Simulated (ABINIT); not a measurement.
# Run report: MnS, hubbard response calculation (part 1 of 4)

System: MnS (2 atoms in the cell).
Method: Kohn-Sham DFT of a periodic cell, PBEsol, DFT+U, JTH PAW PBE v2.0, spin-polarised (ABINIT 10.8.3).

The structure derives from an entry of the Crystallography Open Database.

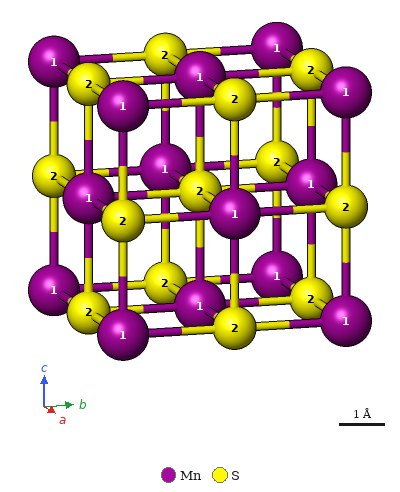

**Figure 1.** The input geometry (ball-and-stick view of the cell 4 times as large as that of the calculation, set on its symmetry axes, seen slightly off an axis; atoms are numbered from 1 in the order of the input). An atom can appear more than once, as a periodic image.

Input
```
# Datasets
ndtset 4

# Pseudopotentials
pp_dirpath "./"
pseudos "Mn.GGA_PBE-JTH.xml, S.GGA_PBE-JTH.xml"

# Structure
acell 3.6833192232 3.6833192232 3.6833192232 Angstrom
rprim
     0.0000000000     0.7071067812     0.7071067812
     0.7071067812     0.0000000000     0.7071067812
     0.7071067812     0.7071067812     0.0000000000
ntypat 2
znucl 25 16
natom 2
typat 1 2
xred
            0.0            0.0            0.0
            1/2            1/2            1/2

# Plane-wave basis
ecut 598.650497 eV
pawecutdg 44.0
pawxcdev 0

# k points
kptopt 2
ngkpt 4 4 4
nshiftk 1
shiftk 0.0 0.0 0.0

# Exchange and correlation
ixc -116133

# Bands and occupations
nband 16
occopt 3
tsmear 0.00183747

# Spin
nsppol 2
spinat
     0.0000000000     0.0000000000     4.0000000000
     0.0000000000     0.0000000000     0.0000000000
nsym 1

# DFT+U
usepawu 1
lpawu 2 -1
upawu 0.0 0.0 eV
jpawu 0.0 0.0 eV
dmatpuopt 2

# SCF cycle
nstep 120
tolvrs 1.0e-9

# Output
prteig 0
prtebands 0
prtden 0
prtwf 0

# Linear response
irdwfk 1
macro_uj 4
pawujat 1
pawujv1 -0.15 eV
pawujv2 -0.05 eV
pawujv3 0.05 eV
pawujv4 0.15 eV
```

File gs.abi
```
# Pseudopotentials
pp_dirpath "./"
pseudos "Mn.GGA_PBE-JTH.xml, S.GGA_PBE-JTH.xml"

# Structure
acell 3.6833192232 3.6833192232 3.6833192232 Angstrom
rprim
     0.0000000000     0.7071067812     0.7071067812
     0.7071067812     0.0000000000     0.7071067812
     0.7071067812     0.7071067812     0.0000000000
ntypat 2
znucl 25 16
natom 2
typat 1 2
xred
            0.0            0.0            0.0
            1/2            1/2            1/2

# Plane-wave basis
ecut 598.650497 eV
pawecutdg 44.0
pawxcdev 0

# k points
kptopt 2
ngkpt 4 4 4
nshiftk 1
shiftk 0.0 0.0 0.0

# Exchange and correlation
ixc -116133

# Bands and occupations
nband 16
occopt 3
tsmear 0.00183747

# Spin
nsppol 2
spinat
     0.0000000000     0.0000000000     4.0000000000
     0.0000000000     0.0000000000     0.0000000000
nsym 1

# DFT+U
usepawu 1
lpawu 2 -1
upawu 0.0 0.0 eV
jpawu 0.0 0.0 eV
dmatpuopt 2

# SCF cycle
nstep 120
tolvrs 1.0e-9

# Output
prteig 0
prtebands 0
prtden 0
```

Run on 1 thread of Arm Neoverse V2, 112 GiB of memory available, shared host.

Launched with:
```bash
abinit gs.abi > log 2>&1
ln -s gso_WFK runi_DS1_WFK
ln -s gso_WFK runi_DS2_WFK
ln -s gso_WFK runi_DS3_WFK
ln -s gso_WFK runi_DS4_WFK
abinit run.abi > log 2>&1
lruj runo_DS1_LRUJ.nc runo_DS2_LRUJ.nc runo_DS3_LRUJ.nc runo_DS4_LRUJ.nc > lruj.log 2>&1
```

Log
```
.Version 10.8.3 of ABINIT
 DATASET    1 : space group P1 (#  1); Bravais aP (primitive triclinic)
================================================================================
 Values of the parameters that define the memory need for DATASET  1.
     intxc =       0    ionmov =       0      iscf =      17    lmnmax =      18
     lnmax =       6     mgfft =      30  mpssoang =       3    mqgrid =    3001
     natom =       2  nloc_mem =       2    nspden =       2   nspinor =       1
    nsppol =       2      nsym =       1    n1xccc =       1    ntypat =       2
    occopt =       3   xclevel =       2
       mpw =        1179          nfft =       27000          nkpt =          36
 PAW method is used; the additional fine FFT grid is defined by:
   mgfftf=        45    nfftf =     91125
================================================================================
================================================================================

 DATASET    2 : space group P1 (#  1); Bravais aP (primitive triclinic)
================================================================================
 Values of the parameters that define the memory need for DATASET  2.
     intxc =       0    ionmov =       0      iscf =      17    lmnmax =      18
     lnmax =       6     mgfft =      30  mpssoang =       3    mqgrid =    3001
     natom =       2  nloc_mem =       2    nspden =       2   nspinor =       1
    nsppol =       2      nsym =       1    n1xccc =       1    ntypat =       2
    occopt =       3   xclevel =       2
       mpw =        1179          nfft =       27000          nkpt =          36
 PAW method is used; the additional fine FFT grid is defined by:
   mgfftf=        45    nfftf =     91125
================================================================================
================================================================================

 DATASET    3 : space group P1 (#  1); Bravais aP (primitive triclinic)
================================================================================
 Values of the parameters that define the memory need for DATASET  3.
     intxc =       0    ionmov =       0      iscf =      17    lmnmax =      18
     lnmax =       6     mgfft =      30  mpssoang =       3    mqgrid =    3001
     natom =       2  nloc_mem =       2    nspden =       2   nspinor =       1
    nsppol =       2      nsym =       1    n1xccc =       1    ntypat =       2
    occopt =       3   xclevel =       2
       mpw =        1179          nfft =       27000          nkpt =          36
 PAW method is used; the additional fine FFT grid is defined by:
   mgfftf=        45    nfftf =     91125
================================================================================
================================================================================

 DATASET    4 : space group P1 (#  1); Bravais aP (primitive triclinic)
================================================================================
 Values of the parameters that define the memory need for DATASET  4.
     intxc =       0    ionmov =       0      iscf =      17    lmnmax =      18
     lnmax =       6     mgfft =      30  mpssoang =       3    mqgrid =    3001
     natom =       2  nloc_mem =       2    nspden =       2   nspinor =       1
    nsppol =       2      nsym =       1    n1xccc =       1    ntypat =       2
    occopt =       3   xclevel =       2
       mpw =        1179          nfft =       27000          nkpt =          36
 PAW method is used; the additional fine FFT grid is defined by:
   mgfftf=        45    nfftf =     91125
================================================================================
================================================================================

--------------------------------------------------------------------------------
------------- Echo of variables that govern the present computation ------------
--------------------------------------------------------------------------------
 -outvars: echo values of preprocessed input variables --------
            acell      6.9604645661E+00  6.9604645661E+00  6.9604645661E+00 Bohr
              amu      5.49380500E+01  3.20660000E+01
         atvshift1      -0.00551   -0.00551   -0.00551   -0.00551   -0.00551
                         0.00551    0.00551    0.00551    0.00551    0.00551
                         0.00000    0.00000    0.00000    0.00000    0.00000
                         0.00000    0.00000    0.00000    0.00000    0.00000
         atvshift2      -0.00184   -0.00184   -0.00184   -0.00184   -0.00184
                         0.00184    0.00184    0.00184    0.00184    0.00184
                         0.00000    0.00000    0.00000    0.00000    0.00000
                         0.00000    0.00000    0.00000    0.00000    0.00000
         atvshift3       0.00184    0.00184    0.00184    0.00184    0.00184
                        -0.00184   -0.00184   -0.00184   -0.00184   -0.00184
                         0.00000    0.00000    0.00000    0.00000    0.00000
                         0.00000    0.00000    0.00000    0.00000    0.00000
         atvshift4       0.00551    0.00551    0.00551    0.00551    0.00551
                        -0.00551   -0.00551   -0.00551   -0.00551   -0.00551
                         0.00000    0.00000    0.00000    0.00000    0.00000
                         0.00000    0.00000    0.00000    0.00000    0.00000
           diemix      4.50000000E-01
             ecut      2.20000000E+01 Hartree
           irdwfk           1
              ixc     -116133
           jdtset        1    2    3    4
           kptopt           2
         kptrlatt        4    0    0      0    4    0      0    0    4
          kptrlen      2.78418583E+01
            lpawu           2      -1
         macro_uj        4
            natom           2
            nband          16
        natvshift        5
           ndtset           4
            ngfft          30      30      30
          ngfftdg          45      45      45
             nkpt          36
           nspden           2
           nsppol           2
            nstep         120
             nsym           1
           ntypat           2
           occopt           3
        pawecutdg      4.40000000E+01 Hartree
           pawujv1    -5.5123983263E-03 Hartree
           pawujv2    -1.8374661088E-03 Hartree
           pawujv3     1.8374661088E-03 Hartree
           pawujv4     5.5123983263E-03 Hartree
         pawxcdev           0
           prtden           0
        prtebands           0
           prteig           0
            prtwf           0
            rprim      0.0000000000E+00  7.0710678120E-01  7.0710678120E-01
                       7.0710678120E-01  0.0000000000E+00  7.0710678120E-01
                       7.0710678120E-01  7.0710678120E-01  0.0000000000E+00
          spgroup           1
           spinat      0.0000000000E+00  0.0000000000E+00  4.0000000000E+00
                       0.0000000000E+00  0.0000000000E+00  0.0000000000E+00
           tolvrs      1.00000000E-09
           tsmear      1.83747000E-03 Hartree
            typat      1  2
          usepawu           1
           useylm           1
           xangst      0.0000000000E+00  0.0000000000E+00  0.0000000000E+00
                       2.6045000000E+00  2.6045000000E+00  2.6045000000E+00
            xcart      0.0000000000E+00  0.0000000000E+00  0.0000000000E+00
                       4.9217916950E+00  4.9217916950E+00  4.9217916950E+00
             xred      0.0000000000E+00  0.0000000000E+00  0.0000000000E+00
                       5.0000000000E-01  5.0000000000E-01  5.0000000000E-01
            znucl       25.00000   16.00000

================================================================================

 chkinp: Checking input parameters for consistency, jdtset=   1.

 chkinp: Checking input parameters for consistency, jdtset=   2.

 chkinp: Checking input parameters for consistency, jdtset=   3.

 chkinp: Checking input parameters for consistency, jdtset=   4.

================================================================================
== DATASET  1 ==================================================================

--- !DatasetInfo
iteration_state: {dtset: 1, }
dimensions: {natom: 2, nkpt: 36, mband: 16, nsppol: 2, nspinor: 1, nspden: 2, mpw: 1179, }
cutoff_energies: {ecut:  22.0, pawecutdg:  44.0, }
electrons: {nelect:   2.10000000E+01, charge:   0.00000000E+00, occopt:   3.00000000E+00, tsmear:   1.83747000E-03, }
meta: {optdriver: 0, ionmov: 0, optcell: 0, iscf: 17, paral_kgb: 0, }
...

 Real(R)+Recip(G) space primitive vectors, cartesian coordinates (Bohr,Bohr^-1):
 R(1)=  0.0000000  4.9217917  4.9217917  G(1)= -0.1015890  0.1015890  0.1015890
 R(2)=  4.9217917  0.0000000  4.9217917  G(2)=  0.1015890 -0.1015890  0.1015890
 R(3)=  4.9217917  4.9217917  0.0000000  G(3)=  0.1015890  0.1015890 -0.1015890
 Unit cell volume ucvol=  2.3845129E+02 bohr^3
 Angles (23,13,12)=  6.00000000E+01  6.00000000E+01  6.00000000E+01 degrees

 Coarse grid specifications (used for wave-functions):

 getcut: wavevector=  0.0000  0.0000  0.0000  ngfft=  30  30  30
         ecut(hartree)=     22.000   => boxcut(ratio)=   2.04357

 Fine grid specifications (used for densities):

 getcut: wavevector=  0.0000  0.0000  0.0000  ngfft=  45  45  45
         ecut(hartree)=     44.000   => boxcut(ratio)=   2.11701

--- Pseudopotential description ------------------------------------------------
- pspini: atom type   1  psp file is ./Mn.GGA_PBE-JTH.xml
 Pseudopotential format is: paw10
 basis_size (lnmax)=  6 (lmn_size= 18), orbitals=   0   0   1   1   2   2
 Spheres core radius: rc_sph= 2.11191681
 Shapefunction is SIN type: shapef(r)=[sin(pi*r/rshp)/(pi*r/rshp)]**2
 Radius for shape functions =  1.80270168
 Compensation charge density is not taken into account in XC energy/potential

- pspini: atom type   2  psp file is ./S.GGA_PBE-JTH.xml
 Pseudopotential format is: paw10
 basis_size (lnmax)=  4 (lmn_size=  8), orbitals=   0   0   1   1
 Spheres core radius: rc_sph= 1.90380259
 Shapefunction is SIN type: shapef(r)=[sin(pi*r/rshp)/(pi*r/rshp)]**2
 Radius for shape functions =  1.40128485
 Compensation charge density is not taken into account in XC energy/potential

   6.94595831E+02                                ecore*ucvol(ha*bohr**3)
--------------------------------------------------------------------------------

-inwffil : will read wavefunctions from disk file runi_DS1_WFK

 ******************************************
 DFT+U Method used: FLL
 ******************************************

================================================================================

--- !BeginCycle
iteration_state: {dtset: 1, }
solver: {iscf: 17, nstep: 120, nline: 4, wfoptalg: 10, }
tolerances: {tolvrs: 1.00E-09, }
...

     iter   Etot(hartree)      deltaE(h)  residm     nres2   difmagsph maxmagsph
 ETOT  1  -115.10106470666    -1.151E+02 4.522E-05 1.235E-01 4.096E+00 4.096E+00
 ETOT  2  -115.10108638126    -2.167E-05 2.246E-05 6.762E-02 1.372E-02 4.110E+00
 ETOT  3  -115.10112387974    -3.750E-05 8.376E-05 2.341E-02 5.719E-03 4.116E+00
 ETOT  4  -115.10118954311    -6.566E-05 1.340E-04 1.426E-03 6.905E-03 4.123E+00
 ETOT  5  -115.10120330395    -1.376E-05 6.996E-05 3.925E-04 2.627E-03 4.125E+00
 ETOT  6  -115.10120693393    -3.630E-06 1.458E-04 6.740E-05 5.993E-04 4.126E+00
 ETOT  7  -115.10120765099    -7.171E-07 8.146E-05 1.250E-05 2.868E-04 4.125E+00
 ETOT  8  -115.10120767758    -2.659E-08 1.679E-04 2.124E-06 2.315E-04 4.126E+00
 ETOT  9  -115.10120769690    -1.932E-08 8.117E-05 1.140E-07 1.770E-04 4.126E+00
 ETOT 10  -115.10120769728    -3.783E-10 1.661E-04 2.031E-08 9.237E-06 4.126E+00
 ETOT 11  -115.10120769766    -3.793E-10 7.895E-05 6.177E-09 1.220E-05 4.126E+00
 ETOT 12  -115.10120769766    -2.146E-12 1.489E-04 6.325E-10 4.431E-06 4.126E+00

 At SCF step   12       nres2   =  6.33E-10 < tolvrs=  1.00E-09 =>converged.

 Cartesian components of stress tensor (hartree/bohr^3)
  sigma(1 1)=  2.40594479E-04  sigma(3 2)=  1.48376262E-11
  sigma(2 2)=  2.40594550E-04  sigma(3 1)=  1.94417450E-11
  sigma(3 3)=  2.40594478E-04  sigma(2 1)= -1.34711291E-11
```

The ABINIT run behind this (2 atoms in its input) took 4.3 min (wall time) on one thread of Arm Neoverse V2. The machine was shared with other jobs, which can slow a run.
